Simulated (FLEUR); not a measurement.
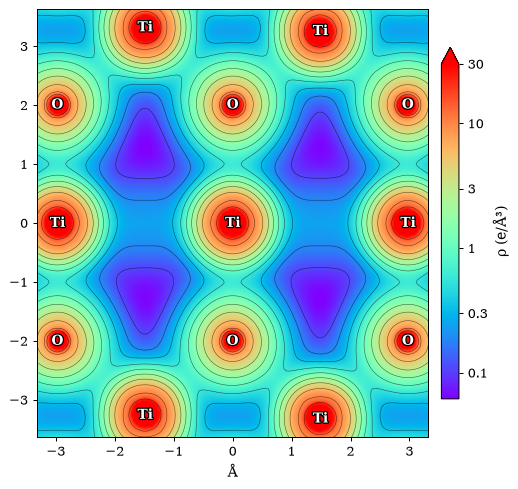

TiO2. Electron density on the (010) plane of the conventional cell.

Space group Imma; a structure from a database of computed crystals, not necessarily the ambient phase.

All numbers below come from Kohn-Sham DFT of a periodic cell, PBE, all-electron (FLEUR).

```
CELL_PARAMETERS angstrom
5.94632 0.00000 0.00000
0.00000 6.57474 0.00000
0.00000 0.00000 6.57480
ATOMIC_POSITIONS crystal
Ti 0.25000 0.75000 0.25000
Ti 0.75000 0.25000 0.75000
Ti 0.25000 0.25000 0.75000
Ti 0.75000 0.75000 0.25000
Ti 0.00000 0.25000 0.24525
Ti 0.50000 0.75000 0.74524
Ti 0.50000 0.25000 0.25476
Ti 0.00000 0.75000 0.75476
O 0.25015 0.25000 0.44508
O 0.75015 0.75000 0.94508
O 0.74985 0.25000 0.44508
O 0.24985 0.75000 0.94508
O 0.00000 0.05490 0.74962
O 0.50000 0.55490 0.24962
O 0.00000 0.44510 0.74962
O 0.50000 0.94510 0.24962
O 0.00000 0.55490 0.25038
O 0.50000 0.05490 0.75038
O 0.75015 0.25000 0.05492
O 0.25015 0.75000 0.55492
O 0.00000 0.94510 0.25038
O 0.50000 0.44510 0.75038
O 0.24985 0.25000 0.05492
O 0.74985 0.75000 0.55492
```

Interpret the plot.

Answer. Atoms in the plane: Ti and O.
Ti–O (1.94 Å): ρ at the midpoint is about 0.74 e/Å³.
Ti–O (1.98 Å): ρ at the midpoint is about 0.67 e/Å³.
Between the atoms the lowest density in this plane is 0.06 e/Å³.

Metal or insulator at this level of theory?

Answer. It is gapped, with a Kohn–Sham gap of 1.8 eV on the k-point mesh (the band edges may lie off the mesh, which would make the gap smaller).

Run time: the PBE single point behind this (12 atoms in its input) took 26 min on 4 MPI ranks of Arm Neoverse V1. Command: `inpgen -f crystal.txt -profile fastHighL; mpirun -n 4 fleur_MPI -pe_per_kpt 1`. The host was shared, so the time is rough.
